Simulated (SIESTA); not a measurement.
# A series of single points on Ca

System: Ca (P6₃/mmc, 2 atoms in the cell).
Method: Kohn-Sham DFT of a periodic cell, PBE, PseudoDojo 0.4 standard, converted to PSML, no spin polarisation (SIESTA 5.4.2).

The 7 runs differ only in the geometry, by an even scaling of the cell at fixed fractional positions. The structure derives from an entry of the Crystallography Open Database.

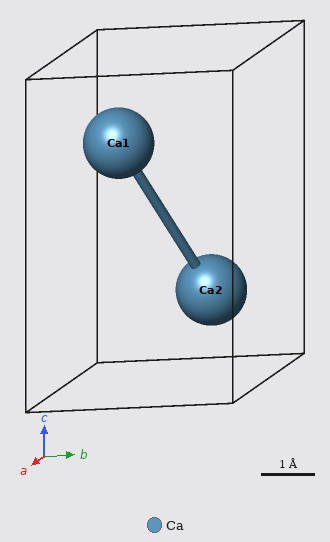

Figure 1. The structure of run 4 (ball-and-stick view of the cell of the calculation, seen slightly off an axis; atoms are numbered from 1 in the order of the input).

**The input of run 4**
```
SystemName                      Ca
SystemLabel                     Ca
NumberOfSpecies                 1
NumberOfAtoms                   2
%block ChemicalSpeciesLabel
  1  20 Ca
%endblock ChemicalSpeciesLabel
%include structure.fdf

%block kgrid.MonkhorstPack
    8   0   0  0.0
    0   8   0  0.0
    0   0   4  0.0
%endblock kgrid.MonkhorstPack
XC.Functional                   GGA
XC.Authors                      PBE
PAO.BasisSize                   DZP
PAO.EnergyShift                 0.003 Ry
Mesh.Cutoff                     800 Ry
OccupationFunction              FD
ElectronicTemperature           0.05 eV
MaxSCFIterations                120
SCF.MustConverge                false
SCF.Mixer.Method                Pulay
SCF.Mixer.Weight                0.25
SCF.Mixer.History               8
SCF.DM.Tolerance                5.0e-05
SCF.H.Tolerance                 1.0e-03 eV
WriteForces                     true
Charge.Mulliken                 end
Charge.Hirshfeld                end
Charge.Voronoi                  end
SaveRho                         true
SaveElectrostaticPotential      true
%block PAO.Basis
  Ca 5
  n=3 0 2
    3.547 0.000
  n=4 0 2
    9.500 0.000
  n=3 1 2
    4.081 0.000
  n=4 1 1
    9.500
  n=3 2 1
    7.000
%endblock PAO.Basis
```

**File structure.fdf of run 4**
```
LatticeConstant                 1.0 Ang
%block LatticeVectors
     3.9800000000     0.0000000000     0.0000000000
    -1.9900000000     3.4467811071     0.0000000000
     0.0000000000     0.0000000000     6.5200000000
%endblock LatticeVectors
AtomicCoordinatesFormat         Fractional
%block AtomicCoordinatesAndAtomicSpecies
     0.6666666667     0.3333333333     0.7500000000  1  Ca
     0.3333333333     0.6666666667     0.2500000000  1  Ca
%endblock AtomicCoordinatesAndAtomicSpecies
```

Command:
```bash
siesta Ca.fdf > Ca.out 2>&1
```

Run 5 has the same physical settings and fractional positions; its lattice vectors (Å) are:
```
   4.006358    0.000000    0.000000
  -2.003179    3.469608    0.000000
   0.000000    0.000000    6.563180
```

**Results, with one run withheld**

```tsv
run	volume per atom (Å³)	free energy per atom, from the lowest run given (meV)	pressure (GPa)
1	42.038	0.37	0.25
2	42.932	0.00	−0.12
3	43.827	1.62	−0.45
4	44.721	5.04	−0.76
5	45.616	?	?
6	46.510	16.70	−1.31
7	47.405	24.69	−1.55
```

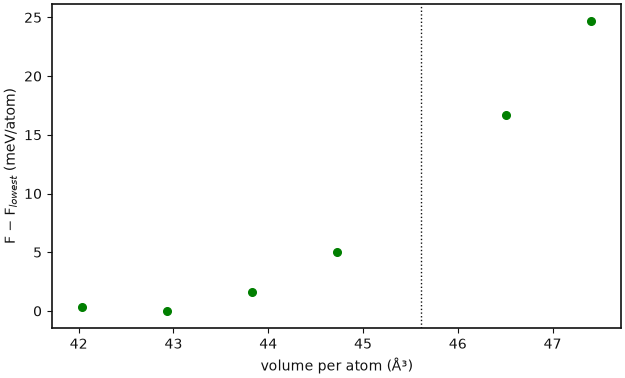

Figure 2. Free energy per atom of the runs given; the dotted line marks run 5.

What should run 5 give?

A cubic polynomial in V^(−2/3) (the Birch–Murnaghan form), fitted to the 6 runs given, misses them by under 0.01 meV per atom. With x = V^(−2/3) − 0.07963 Å⁻², it reads F = 4.0431 − 3621.2 x + 7.9925e+05 x² − 3.6596e+06 x³ (meV per atom). At run 5 it gives 10.12 meV per atom, and the run itself gives 10.12. The slope of the fit gives a pressure −dF/dV of −1.05 GPa there, and the run prints −1.05 GPa. The fit has its minimum at 42.640 Å³ per atom, where V d²F/dV² gives 17.4 GPa. Cell shape and fractional positions are held, so this is the stiffness under even scaling; the relaxed bulk modulus wasn't computed.

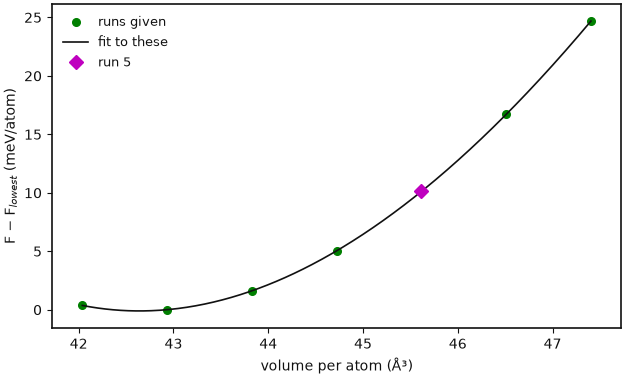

Figure 3. The fit and the withheld run.

**Some lines of the output (run 5)**
```
[...]
outcell: Cell volume (Ang**3)        :     91.2314
stepf: Fermi-Dirac step function
siesta: Etot    =     -2106.414136
siesta: FreeEng =     -2106.429724
        iscf     Eharris(eV)        E_KS(eV)     FreeEng(eV)     dDmax    Ef(eV) dHmax(eV)
siesta: E_KS(eV) =            -2106.4241
siesta: E_KS - E_eggbox =     -2106.4241
siesta: Etot    =     -2106.424107
siesta: FreeEng =     -2106.440755
siesta:         Fermi =      -4.197648
siesta: Cell volume =         91.231443 Ang**3
    Orbital volume contribution        =           3.912403 eV
```

Notes: Points of doubt noted for this run: mulliken charges of long orbitals. With a small basis of atomic orbitals these values can differ much from converged plane-wave results.

Time and hardware: 7 timed runs behind this (PBE single point; inputs of 2 atoms) took 46 to 62 s of wall time each (median 57 s), on one thread of Intel Xeon at 2.7 GHz. The hosts were shared with other jobs, which can slow a run.
